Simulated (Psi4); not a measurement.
**CH3N (methanimine): wB97M-V/cc-pVTZ**

What is the vertical ionisation energy of CH3N (methanimine) at wB97M-V/cc-pVTZ? 

The calculation is run with Psi4 1.11.

3 further runs of the same task are left out: 3 set aside as unsound or not needed.

**Experimental background.**

NIST CCCBDB quotes, for the gas: dipole moment 2 D.

The runs below are set against these values where they give the same quantity.

## 1. The system as given

CH3N has 5 atoms, charge 0, and is taken as a singlet. As SMILES, `C=N`. Geometry: relaxed at PBE0-D4/def2-TZVP.

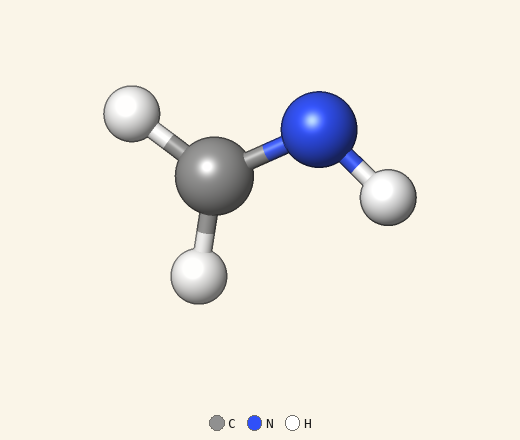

Viewed from a chosen angle; carbon grey, nitrogen blue, hydrogen white.

## 2. The energy at wB97M-V/cc-pVTZ

The input, run.py:

```python
import psi4

psi4.set_memory(1600000000)
psi4.set_num_threads(1)
psi4.core.set_output_file('psi4.out', False)

geom = psi4.geometry("""
0 1
C     -0.037200    -0.386500     0.038000
N      0.623200     0.654300    -0.225900
H     -1.090200    -0.400600     0.342700
H      0.457500    -1.356900    -0.036200
H      0.046700     1.489800    -0.118600
symmetry c1
no_reorient
no_com
""")

psi4.set_options({
    'puream': True,
    'e_convergence': 1e-09,
    'd_convergence': 1e-08,
    'scf_type': 'pk',
    'dft_radial_points': 99,
    'dft_spherical_points': 590,
})

e = psi4.energy('wb97m-v/cc-pVTZ', molecule=geom)
print(f'total energy {e:.8f} hartree = {e * 27.211386:.5f} eV')
for k, v in sorted(psi4.core.scalar_variables().items()):
    print(f'{k:45s} {v:18.10f}')
```

Launch:

```bash
$ python run.py
```

psi4.out (excerpt; [...] marks lines left out):

```text
[...]
  Running in c1 symmetry.
[...]
  Nuclear repulsion =   33.051917185351492
[...]
  Multiplicity = 1
[...]
  Nalpha       = 8
  Nbeta        = 8
[...]
    Number of basis functions: 102
[...]
   @RKS iter   1:   -94.50416354612213   -5.16079e-01   4.98567e-03 DIIS/ADIIS
[...]
   @RKS iter  10:   -94.61940049051987   -2.76543e-11   8.74871e-09 DIIS
[...]
    Orbital Energies [Eh]
    ---------------------
    Doubly Occupied:
       1A    -14.500556     2A    -10.389375     3A     -1.032183
       4A     -0.734889     5A     -0.610170     6A     -0.534164
       7A     -0.437189     8A     -0.372043
[...]
  @RKS Final Energy:   -94.61940049051987
   => Energetics <=
    Nuclear Repulsion Energy =             33.0519171853514919
    One-Electron Energy =                -192.2786395996254782
    Two-Electron Energy =                  73.9324570134277508
    DFT Exchange-Correlation Energy =      -9.3906634924795664
    Empirical Dispersion Energy =           0.0000000000000000
    VV10 Nonlocal Energy =                  0.0655284028059244
    Total Energy =                        -94.6194004905198653
[...]
 Multipole Moments:
 ------------------------------------------------------------------------------------
     Multipole            Electronic (a.u.)      Nuclear  (a.u.)        Total (a.u.)
 ------------------------------------------------------------------------------------
 L = 1.  Multiply by 2.5417464519 to convert [e a0] to [Debye]
 Dipole X            :         -7.4330727            6.7145749           -0.7184979
 Dipole Y            :         -3.9205938            3.7669801           -0.1536137
 Dipole Z            :          2.4203425           -2.2022868            0.2180556
 Magnitude           :                                                    0.7664102
[...]
```

The script printed:

```text
total energy -94.61940049 hartree = -2574.72503 eV
CURRENT ENERGY                                    -94.6194004905
CURRENT REFERENCE ENERGY                          -94.6194004905
DD SOLVATION ENERGY                                 0.0000000000
DFT FUNCTIONAL TOTAL ENERGY                       -94.6194004905
DFT TOTAL ENERGY                                  -94.6194004905
DFT VV10 ENERGY                                     0.0655284028
DFT XC ENERGY                                      -9.3906634925
GRID ELECTRONS ALPHA                                8.0000000321
GRID ELECTRONS BETA                                 8.0000000321
GRID ELECTRONS TOTAL                               16.0000000642
NUCLEAR REPULSION ENERGY                           33.0519171854
ONE-ELECTRON ENERGY                              -192.2786395996
PCM POLARIZATION ENERGY                             0.0000000000
PE ENERGY                                           0.0000000000
SCF ITERATION ENERGY                              -94.6194004905
SCF ITERATIONS                                     10.0000000000
SCF TOTAL ENERGY                                  -94.6194004905
TWO-ELECTRON ENERGY                                73.9324570134
XC GRID RADIAL POINTS                              99.0000000000
XC GRID SPHERICAL POINTS                          590.0000000000
XC GRID TOTAL POINTS                           280304.0000000000
```

Wall time 50 s (1 thread of INTEL XEON PLATINUM 8581C at 2.10GHz (Emerald Rapids), shared host); peak memory 0.85 GiB.

## 3. The doublet cation

The input, ch3n.inp:

```
memory 1600 MB

molecule {
  1 2
  C     -0.037200    -0.386500     0.038000
  N      0.623200     0.654300    -0.225900
  H     -1.090200    -0.400600     0.342700
  H      0.457500    -1.356900    -0.036200
  H      0.046700     1.489800    -0.118600
  units angstrom
  symmetry c1
}

set {
  basis cc-pVTZ
  reference uks
  puream true
  e_convergence 1e-09
  d_convergence 1e-08
  scf_type pk
  dft_radial_points 99
  dft_spherical_points 590
  maxiter 200
}

energy('wb97m-v')
```

Launch:

```bash
$ psi4 ch3n.inp ch3n.out -n 1
```

ch3n.out (excerpt; [...] marks lines left out):

```text
[...]
  Running in c1 symmetry.
[...]
  Nuclear repulsion =   33.051917185351492
[...]
  Multiplicity = 2
[...]
  Nalpha       = 8
  Nbeta        = 7
[...]
    Number of basis functions: 102
[...]
   @UKS iter   1:   -94.19568946456674   -2.07605e-01   2.31623e-03 DIIS/ADIIS
[...]
   @UKS iter  14:   -94.23019448139782   -1.45803e-11   3.97323e-09 DIIS
[...]
   @S^2 Observed:                7.612761686E-01
[...]
    Orbital Energies [Eh]
    ---------------------
    Alpha Occupied:
       1A    -14.911956     2A    -10.722360     3A     -1.396919
       4A     -1.067319     5A     -0.956466     6A     -0.882285
       7A     -0.788337     8A     -0.758238
    Alpha Virtual:
       9A     -0.242201    10A     -0.128079    11A     -0.082176
      12A     -0.043327    13A      0.028932    14A      0.114764
      15A      0.125180    16A      0.144375    17A      0.171721
      18A      0.250698    19A      0.274641    20A      0.297128
      21A      0.323693    22A      0.324395    23A      0.328294
      24A      0.382205    25A      0.517730    26A      0.561772
[...]
  @UKS Final Energy:   -94.23019448139782
   => Energetics <=
    Nuclear Repulsion Energy =             33.0519171853514919
    One-Electron Energy =                -186.7797105041999259
    Two-Electron Energy =                  68.6485784938324883
    DFT Exchange-Correlation Energy =      -9.2133765472810438
    Empirical Dispersion Energy =           0.0000000000000000
    VV10 Nonlocal Energy =                  0.0623968908991683
    Total Energy =                        -94.2301944813978167
[...]
 Multipole Moments:
 ------------------------------------------------------------------------------------
     Multipole            Electronic (a.u.)      Nuclear  (a.u.)        Total (a.u.)
 ------------------------------------------------------------------------------------
 L = 1.  Multiply by 2.5417464519 to convert [e a0] to [Debye]
 Dipole X            :          0.6684441           -1.2954626           -0.6270185
 Dipole Y            :          0.5563721           -0.6646495           -0.1082774
 Dipole Z            :         -0.2320506            0.4205186            0.1884680
 Magnitude           :                                                    0.6636237
[...]
```

Wall time 81 s (1 thread of INTEL XEON PLATINUM 8581C at 2.10GHz (Emerald Rapids), shared host); peak memory 0.85 GiB.

## 4. Outcome

At wB97M-V/cc-pVTZ:

```
                                          quantity         value
                        singlet CH3N: total energy  -94.61940 Eh
                       singlet CH3N: dipole moment        1.95 D
                         singlet CH3N: HOMO energy     -10.12 eV
                         singlet CH3N: LUMO energy       2.04 eV
                       singlet CH3N: HOMO–LUMO gap      12.16 eV
                      doublet cation: total energy  -94.23019 Eh
doublet cation: HOMO energy (highest over α and β)     -20.63 eV
 doublet cation: LUMO energy (lowest over α and β)     -10.94 eV
                              doublet cation: ⟨S²⟩         0.761
vertical ionisation energy (to the doublet cation)     10.591 eV
```

In words: The vertical ionisation energy comes to 10.59 eV (1022 kJ/mol). The negative HOMO energy of the first species, 10.12 eV, lies 0.47 eV below that difference. At wB97M-V/cc-pVTZ: Experiment gives 2.00 D for the dipole moment (NIST CCCBDB), so the computed value is 0.05 D (2.6 %) too low.
